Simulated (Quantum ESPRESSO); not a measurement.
# Moments of SrCoO3 from a parallel start

Aim: the moments that SrCoO3 holds when they start parallel.

Main program and level: Quantum ESPRESSO 7.5; PBE with U = 3.5 eV on Co d (ortho-atomic projectors); plane waves with GBRV 1.5 PBE potentials, no spin-orbit coupling.

## 1. Set-up

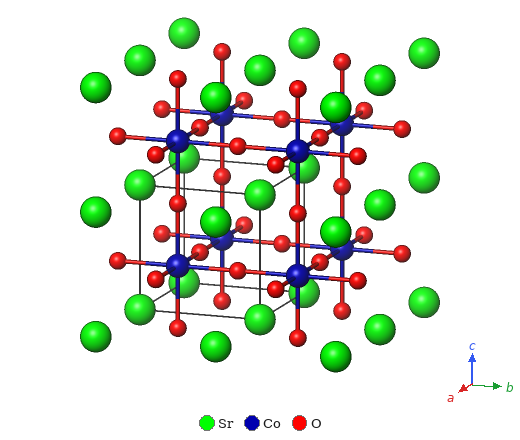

Start, viewed slightly off an axis; strontium green, cobalt blue, oxygen red. 2×2×2 cells are drawn. Some periodic images of atoms are drawn too.

Coordinates:

```cif
data_structure
_symmetry_space_group_name_H-M 'P 1'
_symmetry_Int_Tables_number 1
_cell_length_a 3.8289
_cell_length_b 3.8289
_cell_length_c 3.8289
_cell_angle_alpha 90.000
_cell_angle_beta 90.000
_cell_angle_gamma 90.000
_cell_volume 56.13
loop_
_atom_site_label
_atom_site_type_symbol
_atom_site_fract_x
_atom_site_fract_y
_atom_site_fract_z
_atom_site_occupancy
Sr1 Sr 0.00000 0.00000 0.00000 1
Co2 Co 0.50000 0.50000 0.50000 1
O3 O 0.50000 0.50000 0.00000 1
O4 O 0.00000 0.50000 0.50000 1
O5 O 0.50000 0.00000 0.50000 1
```

The cell comes from the Crystallography Open Database.

## 2. Start 1: ferro +

The signs are those of the starting moments on the seeded atoms, the atoms that are given a moment.

Contents of pw.in:

```
&CONTROL
  calculation = 'scf'
  prefix = 'pwscf'
  outdir = './tmp'
  pseudo_dir = './pseudo'
  disk_io = 'nowf'
/
&SYSTEM
  ibrav = 0
  nat = 5
  ntyp = 3
  ecutwfc = 40
  ecutrho = 280
  nbnd = 33
  occupations = 'smearing'
  smearing = 'fd'
  degauss = 0.00734986
  nspin = 2
  starting_magnetization(1) = 0
  starting_magnetization(2) = 0.1765
  starting_magnetization(3) = 0
/
&ELECTRONS
  conv_thr = 1d-08
  electron_maxstep = 150
  mixing_beta = 0.3
  diago_david_ndim = 4
/
ATOMIC_SPECIES
Sr     87.6200 sr_pbe_v1.uspp.F.UPF
Co     58.9332 co_pbe_v1.2.uspp.F.UPF
O      15.9990 o_pbe_v1.2.uspp.F.UPF
CELL_PARAMETERS angstrom
   3.8289000000    0.0000000000    0.0000000000
   0.0000000000    3.8289000000    0.0000000000
   0.0000000000    0.0000000000    3.8289000000
ATOMIC_POSITIONS crystal
Sr      0.0000000000    0.0000000000    0.0000000000
Co      0.5000000000    0.5000000000    0.5000000000
O       0.5000000000    0.5000000000    0.0000000000
O       0.0000000000    0.5000000000    0.5000000000
O       0.5000000000    0.0000000000    0.5000000000
K_POINTS automatic
6 6 6 0 0 0
HUBBARD {ortho-atomic}
U Co-3d 3.5000
```

On the command line:

```sh
OMP_NUM_THREADS=1 mpirun -n 2 pw.x -nk 2 -in pw.in > pw.out
```

The program printed:

```text
Program PWSCF v.7.5 starts

     Message from routine setup:
     using ibrav=0 with symmetry is DISCOURAGED, use correct ibrav instead

     K-points division:     npool     =       2
     Subspace diagonalization in iterative solution of the eigenvalue problem:

     G-vector sticks info
     --------------------
     sticks:   dense  smooth     PW     G-vecs:    dense   smooth      PW
     Sum        1177     673    213                30047    13037    2301

     Using Slab Decomposition

     bravais-lattice index     =            0
     lattice parameter (alat)  =       7.2356  a.u.
     unit-cell volume          =     378.8076 (a.u.)^3
     number of atoms/cell      =            5
     number of atomic types    =            3
     number of electrons       =        45.00
     number of Kohn-Sham states=           33
     kinetic-energy cutoff     =      40.0000  Ry
     charge density cutoff     =     280.0000  Ry
     scf convergence threshold =      1.0E-08
     mixing beta               =       0.3000
     number of iterations used =            8  plain     mixing
     Exchange-correlation= SLA  PW   PBE  PBE
                           (   1   4   3   4   0   0   0)
     Hubbard projectors: ortho-atomic
     Hubbard parameters of DFT+U (Dudarev formulation) in eV:
     U(Co-3d) =  3.5000

     Internal variables: lda_plus_u =T, lda_plus_u_kind = 0

     Internal variables: orbital_resolved =F, hub_pot_fix =F, apply_U = F

     celldm(1)=   7.235572  celldm(2)=   0.000000  celldm(3)=   0.000000
     celldm(4)=   0.000000  celldm(5)=   0.000000  celldm(6)=   0.000000

     crystal axes: (cart. coord. in units of alat)
               a(1) = (   1.000000   0.000000   0.000000 )
               a(2) = (   0.000000   1.000000   0.000000 )
               a(3) = (   0.000000   0.000000   1.000000 )

     reciprocal axes: (cart. coord. in units 2 pi/alat)
               b(1) = (  1.000000  0.000000  0.000000 )
               b(2) = (  0.000000  1.000000  0.000000 )
               b(3) = (  0.000000  0.000000  1.000000 )

     PseudoPot. # 1 for Sr read from file:
     sr_pbe_v1.uspp.F.UPF
     Pseudo is Ultrasoft + core correction, Zval = 10.0
     Generated by new atomic code, or converted to UPF format
     Using radial grid of  883 points,  6 beta functions with:
                l(1) =   0
                l(2) =   0
                l(3) =   1
                l(4) =   1
                l(5) =   2
                l(6) =   2
     Q(r) pseudized with  6 coefficients,  rinner =    1.400   1.400   1.400
                                                       1.400   1.400

     PseudoPot. # 2 for Co read from file:
     co_pbe_v1.2.uspp.F.UPF
     Pseudo is Ultrasoft + core correction, Zval = 17.0
     Generated by new atomic code, or converted to UPF format
     Using radial grid of  863 points,  6 beta functions with:
                l(1) =   0
                l(2) =   0
                l(3) =   1
                l(4) =   1
                l(5) =   2
                l(6) =   2
     Q(r) pseudized with  8 coefficients,  rinner =    1.200   1.200   1.200
                                                       1.200   1.200

     PseudoPot. # 3 for O  read from file:
     o_pbe_v1.2.uspp.F.UPF
     Pseudo is Ultrasoft + core correction, Zval =  6.0
     Generated by new atomic code, or converted to UPF format
     Using radial grid of  737 points,  5 beta functions with:
                l(1) =   0
                l(2) =   0
                l(3) =   1
                l(4) =   1
                l(5) =   2
     Q(r) pseudized with  8 coefficients,  rinner =    0.900   0.900   0.900
                                                       0.900   0.900

     atomic species   valence    mass     pseudopotential
     Sr               10.00    87.62000     Sr( 1.00)
     Co               17.00    58.93320     Co( 1.00)
     O                 6.00    15.99900     O ( 1.00)

     Starting magnetic structure
     atomic species   magnetization
     Sr              0.000
     Co              0.176
     O               0.000

     48 Sym. Ops., with inversion, found

   Cartesian axes

     site n.     atom                  positions (alat units)
         1        Sr     tau(   1) = (   0.0000000   0.0000000   0.0000000  )
         2        Co     tau(   2) = (   0.5000000   0.5000000   0.5000000  )
         3        O      tau(   3) = (   0.5000000   0.5000000   0.0000000  )
         4        O      tau(   4) = (   0.0000000   0.5000000   0.5000000  )
         5        O      tau(   5) = (   0.5000000   0.0000000   0.5000000  )

     number of k points=    20  Fermi-Dirac smearing, width (Ry)=  0.0073
                       cart. coord. in units 2pi/alat
        k(    1) = (   0.0000000   0.0000000   0.0000000), wk =   0.0046296
        k(    2) = (   0.0000000   0.0000000   0.1666667), wk =   0.0277778
        k(    3) = (   0.0000000   0.0000000   0.3333333), wk =   0.0277778
        k(    4) = (   0.0000000   0.0000000  -0.5000000), wk =   0.0138889
        k(    5) = (   0.0000000   0.1666667   0.1666667), wk =   0.0555556
        [... 15 further k-points ...]

     Dense  grid:    30047 G-vectors     FFT dimensions: (  40,  40,  40)

     Smooth grid:    13037 G-vectors     FFT dimensions: (  30,  30,  30)

     Check: negative core charge=   -0.000018
     Generating pointlists ...
     new r_m :   0.2917 (alat units)  2.1105 (a.u.) for type    1
     new r_m :   0.2063 (alat units)  1.4923 (a.u.) for type    2
     new r_m :   0.2063 (alat units)  1.4923 (a.u.) for type    3

     Initial potential from superposition of free atoms

     starting charge      43.9663, renormalised to      45.0000

     negative rho (up, down):  3.307E-02 3.308E-02

     STARTING HUBBARD OCCUPATIONS:

     =================== HUBBARD OCCUPATIONS ===================
     ------------------------ ATOM    2 ------------------------
     Tr[ns(  2)] (up, down, total) =   5.00000  2.00000  7.00000
     Atomic magnetic moment for atom   2 =   3.00000
     [... lines left out ...]
     Number of occupied Hubbard levels =    7.0000

     Atomic wfc used for Hubbard projectors are orthogonalized

     Starting wfcs are   38 randomized atomic wfcs

     Self-consistent Calculation

     iteration #  1     ecut=    40.00 Ry     beta= 0.30
     Davidson diagonalization with overlap
     ethr =  1.00E-02,  avg # of iterations =  3.6

     =================== HUBBARD OCCUPATIONS ===================
     ------------------------ ATOM    2 ------------------------
     Tr[ns(  2)] (up, down, total) =   4.81782  0.43702  5.25484
     Atomic magnetic moment for atom   2 =   4.38081
     [... lines left out ...]
     Number of occupied Hubbard levels =    5.2548

     negative rho (up, down):  3.286E-02 3.286E-02

     total energy              =    -464.32234157 Ry
     estimated scf accuracy    <       5.12668875 Ry

     total magnetization       =     4.74 Bohr mag/cell
     absolute magnetization    =     4.74 Bohr mag/cell

     iteration #  2     ecut=    40.00 Ry     beta= 0.30
     Davidson diagonalization with overlap
     ethr =  1.00E-02,  avg # of iterations =  2.1

     negative rho (up, down):  3.288E-02 3.288E-02

     total energy              =    -464.38169848 Ry
     estimated scf accuracy    <       8.09348257 Ry

     total magnetization       =     0.92 Bohr mag/cell
     absolute magnetization    =     0.92 Bohr mag/cell

     iteration #  3     ecut=    40.00 Ry     beta= 0.30
     Davidson diagonalization with overlap
     ethr =  1.00E-02,  avg # of iterations =  1.9

     negative rho (up, down):  3.301E-02 3.300E-02

     total energy              =    -465.40156167 Ry
     estimated scf accuracy    <       1.30579986 Ry

     total magnetization       =     4.49 Bohr mag/cell
     absolute magnetization    =     4.49 Bohr mag/cell

     [... further iterations left out ...]

     iteration # 16     ecut=    40.00 Ry     beta= 0.30
     Davidson diagonalization with overlap
     ethr =  3.30E-10,  avg # of iterations =  2.0

     negative rho (up, down):  3.383E-02 3.372E-02

     total energy              =    -465.53473721 Ry
     estimated scf accuracy    <       0.00000003 Ry

     total magnetization       =     3.12 Bohr mag/cell
     absolute magnetization    =     3.24 Bohr mag/cell

     iteration # 17     ecut=    40.00 Ry     beta= 0.30
     Davidson diagonalization with overlap
     ethr =  7.55E-11,  avg # of iterations =  2.0

     negative rho (up, down):  3.383E-02 3.372E-02

     total energy              =    -465.53473727 Ry
     estimated scf accuracy    <       0.00000004 Ry

     total magnetization       =     3.12 Bohr mag/cell
     absolute magnetization    =     3.24 Bohr mag/cell

     iteration # 18     ecut=    40.00 Ry     beta= 0.30
     Davidson diagonalization with overlap
     ethr =  7.55E-11,  avg # of iterations =  1.0

     negative rho (up, down):  3.383E-02 3.372E-02

     total energy              =    -465.53473727 Ry
     estimated scf accuracy    <       0.00000001 Ry

     total magnetization       =     3.12 Bohr mag/cell
     absolute magnetization    =     3.24 Bohr mag/cell

     iteration # 19     ecut=    40.00 Ry     beta= 0.30
     Davidson diagonalization with overlap
     ethr =  2.53E-11,  avg # of iterations =  1.9

     negative rho (up, down):  3.383E-02 3.372E-02

     Magnetic moment per site  (integrated on atomic sphere of radius R)
     atom   1 (R=0.292)  charge=  7.5327  magn=  0.0103
     atom   2 (R=0.206)  charge= 13.9888  magn=  2.3604
     atom   3 (R=0.206)  charge=  5.2475  magn=  0.1792
     atom   4 (R=0.206)  charge=  5.2475  magn=  0.1792
     atom   5 (R=0.206)  charge=  5.2475  magn=  0.1792

     End of self-consistent calculation

     =================== HUBBARD OCCUPATIONS ===================
     ------------------------ ATOM    2 ------------------------
     Tr[ns(  2)] (up, down, total) =   4.72263  2.33248  7.05511
     Atomic magnetic moment for atom   2 =   2.39014
     [... lines left out ...]
     Number of occupied Hubbard levels =    7.0551

     [... lines left out ...]
     the Fermi energy is    10.5714 ev

!    total energy              =    -465.53473727 Ry
     estimated scf accuracy    <          1.6E-10 Ry
     smearing contrib. (-TS)   =      -0.00669495 Ry
     internal energy E=F+TS    =    -465.52804233 Ry

     The total energy is F=E-TS. E is the sum of the following terms:
     one-electron contribution =    -262.12388778 Ry
     hartree contribution      =     156.35393945 Ry
     xc contribution           =     -72.87808704 Ry
     ewald contribution        =    -287.05926041 Ry
     Hubbard energy            =       0.17925346 Ry

     total magnetization       =     3.12 Bohr mag/cell
     absolute magnetization    =     3.24 Bohr mag/cell

     convergence has been achieved in  19 iterations

=------------------------------------------------------------------------------=
   JOB DONE.
=------------------------------------------------------------------------------=
```

It took 20 s on 2 MPI ranks of Intel Xeon 6975P-C (Granite Rapids), shared host; peak memory 0.28 GiB.

Spin moment in the atom's sphere by atom:

```
atom  spin moment in the atom's sphere (μB)
 Sr1                                   0.01
 Co2                                   2.36
  O3                                   0.18
  O4                                   0.18
  O5                                   0.18
```

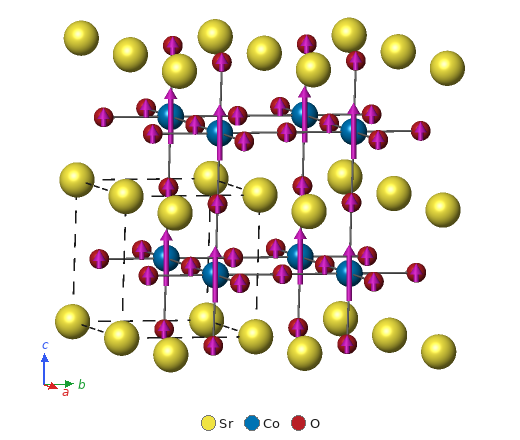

Spin moment in the atom's sphere as arrows, the longest 2.36 μB. Up and down stand for the sign. Arrows give size and sign along the axis of quantisation, drawn up and down the page. Each arrow also spans its atom, so small moments look longer than they are. 2×2×2 cells are drawn. Some periodic images of atoms are drawn too.

Numbers from this step:

```yaml
smearing_term_ts: 0.09109 eV
magnetization: 3.121 μB
absolute_magnetization: 3.239 μB
final_state: ferromagnetic
```

## 3. Run 2 (no spin polarisation)

pw.in, as its differences from that of step 2:

```diff
@@ -13,3 +13,3 @@
   ecutrho = 280
-  nbnd = 33
+  nbnd = 32
   occupations = 'smearing'
@@ -17,6 +17,2 @@
   degauss = 0.00734986
-  nspin = 2
-  starting_magnetization(1) = 0
-  starting_magnetization(2) = 0.1765
-  starting_magnetization(3) = 0
 /
```

The program printed:

```text
[banner, memory and clock lines left out]
Program PWSCF v.7.5 starts

     Message from routine setup:
     using ibrav=0 with symmetry is DISCOURAGED, use correct ibrav instead

     bravais-lattice index     =            0
     lattice parameter (alat)  =       7.2356  a.u.
     unit-cell volume          =     378.8076 (a.u.)^3
     number of atoms/cell      =            5
     number of atomic types    =            3
     number of electrons       =        45.00
     number of Kohn-Sham states=           32
     kinetic-energy cutoff     =      40.0000  Ry
     charge density cutoff     =     280.0000  Ry
     scf convergence threshold =      1.0E-08
     mixing beta               =       0.3000
     number of iterations used =            8  plain     mixing
     Exchange-correlation= SLA  PW   PBE  PBE
                           (   1   4   3   4   0   0   0)
     Hubbard projectors: ortho-atomic
     Hubbard parameters of DFT+U (Dudarev formulation) in eV:
     U(Co-3d) =  3.5000

     Internal variables: lda_plus_u =T, lda_plus_u_kind = 0

     Internal variables: orbital_resolved =F, hub_pot_fix =F, apply_U = F

     celldm(1)=   7.235572  celldm(2)=   0.000000  celldm(3)=   0.000000
     celldm(4)=   0.000000  celldm(5)=   0.000000  celldm(6)=   0.000000

     crystal axes: (cart. coord. in units of alat)
               a(1) = (   1.000000   0.000000   0.000000 )
               a(2) = (   0.000000   1.000000   0.000000 )
               a(3) = (   0.000000   0.000000   1.000000 )

     reciprocal axes: (cart. coord. in units 2 pi/alat)
               b(1) = (  1.000000  0.000000  0.000000 )
               b(2) = (  0.000000  1.000000  0.000000 )
               b(3) = (  0.000000  0.000000  1.000000 )

     PseudoPot. # 1 for Sr read from file:
     sr_pbe_v1.uspp.F.UPF
     Pseudo is Ultrasoft + core correction, Zval = 10.0

     PseudoPot. # 2 for Co read from file:
     co_pbe_v1.2.uspp.F.UPF
     Pseudo is Ultrasoft + core correction, Zval = 17.0

     PseudoPot. # 3 for O  read from file:
     o_pbe_v1.2.uspp.F.UPF
     Pseudo is Ultrasoft + core correction, Zval =  6.0

     atomic species   valence    mass     pseudopotential
     Sr               10.00    87.62000     Sr( 1.00)
     Co               17.00    58.93320     Co( 1.00)
     O                 6.00    15.99900     O ( 1.00)

     48 Sym. Ops., with inversion, found

   Cartesian axes

     site n.     atom                  positions (alat units)
         1        Sr     tau(   1) = (   0.0000000   0.0000000   0.0000000  )
         2        Co     tau(   2) = (   0.5000000   0.5000000   0.5000000  )
         3        O      tau(   3) = (   0.5000000   0.5000000   0.0000000  )
         4        O      tau(   4) = (   0.0000000   0.5000000   0.5000000  )
         5        O      tau(   5) = (   0.5000000   0.0000000   0.5000000  )

     number of k points=    20  Fermi-Dirac smearing, width (Ry)=  0.0073
                       cart. coord. in units 2pi/alat
        k(    1) = (   0.0000000   0.0000000   0.0000000), wk =   0.0092593
        k(    2) = (   0.0000000   0.0000000   0.1666667), wk =   0.0555556
        k(    3) = (   0.0000000   0.0000000   0.3333333), wk =   0.0555556
        k(    4) = (   0.0000000   0.0000000  -0.5000000), wk =   0.0277778
        k(    5) = (   0.0000000   0.1666667   0.1666667), wk =   0.1111111
        [... 15 further k-points ...]

     Dense  grid:    30047 G-vectors     FFT dimensions: (  40,  40,  40)

     Smooth grid:    13037 G-vectors     FFT dimensions: (  30,  30,  30)

     Check: negative core charge=   -0.000018

     Initial potential from superposition of free atoms

     starting charge      43.9663, renormalised to      45.0000

     negative rho (up, down):  6.614E-02 0.000E+00

     STARTING HUBBARD OCCUPATIONS:

     =================== HUBBARD OCCUPATIONS ===================
     ------------------------ ATOM    2 ------------------------
     Tr[ns(  2)] =   7.00000
     [... lines left out ...]
     Number of occupied Hubbard levels =    7.0000

     Atomic wfc used for Hubbard projectors are orthogonalized

     Starting wfcs are   38 randomized atomic wfcs

     Self-consistent Calculation

     iteration #  1     ecut=    40.00 Ry     beta= 0.30
     Davidson diagonalization with overlap
     ethr =  1.00E-02,  avg # of iterations =  3.0

     =================== HUBBARD OCCUPATIONS ===================
     ------------------------ ATOM    2 ------------------------
     Tr[ns(  2)] =   5.42158
     [... lines left out ...]
     Number of occupied Hubbard levels =    5.4216

     negative rho (up, down):  6.572E-02 0.000E+00

     total energy              =    -463.94154097 Ry
     estimated scf accuracy    <       5.56112822 Ry

     iteration #  2     ecut=    40.00 Ry     beta= 0.30
     Davidson diagonalization with overlap
     ethr =  1.00E-02,  avg # of iterations =  2.3

     negative rho (up, down):  6.575E-02 0.000E+00

     total energy              =    -464.46202329 Ry
     estimated scf accuracy    <       9.59442855 Ry

     [... further iterations left out ...]

     iteration # 14     ecut=    40.00 Ry     beta= 0.30
     Davidson diagonalization with overlap
     ethr =  2.14E-10,  avg # of iterations =  2.4

     negative rho (up, down):  6.756E-02 0.000E+00

     total energy              =    -465.51402905 Ry
     estimated scf accuracy    <       0.00000009 Ry

     iteration # 15     ecut=    40.00 Ry     beta= 0.30
     Davidson diagonalization with overlap
     ethr =  1.95E-10,  avg # of iterations =  1.0

     negative rho (up, down):  6.756E-02 0.000E+00

     End of self-consistent calculation

     =================== HUBBARD OCCUPATIONS ===================
     ------------------------ ATOM    2 ------------------------
     Tr[ns(  2)] =   7.22016
     [... lines left out ...]
     Number of occupied Hubbard levels =    7.2202
     [... lines left out ...]
     the Fermi energy is     9.8683 ev

!    total energy              =    -465.51402906 Ry
     estimated scf accuracy    <          5.1E-09 Ry
     smearing contrib. (-TS)   =      -0.01353062 Ry
     internal energy E=F+TS    =    -465.50049844 Ry

     The total energy is F=E-TS. E is the sum of the following terms:
     one-electron contribution =    -262.75990722 Ry
     hartree contribution      =     156.96009588 Ry
     xc contribution           =     -72.78562751 Ry
     ewald contribution        =    -287.05926041 Ry
     Hubbard energy            =       0.14420083 Ry

     convergence has been achieved in  15 iterations
```

It took 11 s on 2 MPI ranks; peak memory 0.29 GiB; 21 s of CPU time.

Numbers from this step:

| Item | Value |
| --- | --- |
| smearing term TS | 0.1841 eV |
| final state | non-magnetic (no spin polarisation) |

## 4. Ranking

An order is kept where moments of 0.15 μB or more survive with the typed signs; meshes match where a doubled cell samples the same k points as the first cell.

Orders:

| start | final state | typed order kept | energy over the lowest (meV a seeded atom) | largest site moment (μB) | net moment (μB a cell of the first run) | mesh matched | CPU time (s) |
| --- | --- | --- | --- | --- | --- | --- | --- |
| ferro + | ferromagnetic | yes | 0 | 2.36 | 3.121 | yes | 39.93 |
| no spin polarisation | non-magnetic | - | 281.8 | 0 | 0 | yes | 20.79 |

(Part 1 of 2 ends here.)

[Logs and program files are shortened in this print: banners, set-up blocks, solver, clock and traceback lines can be left out without a mark of their own.]

[Logs are printed without paths, hosts, clocks, repeated set-up lines and the standing remarks that a program may print on its own settings, such as how far it seeks lower states.]

[Hosts, paths, dates, database ids (printed as entryN), source tags and the programs' standing remarks are cut or masked in the printed files.]

[Where a cell is said to come from a database of computed structures, the database is the Materials Project.]
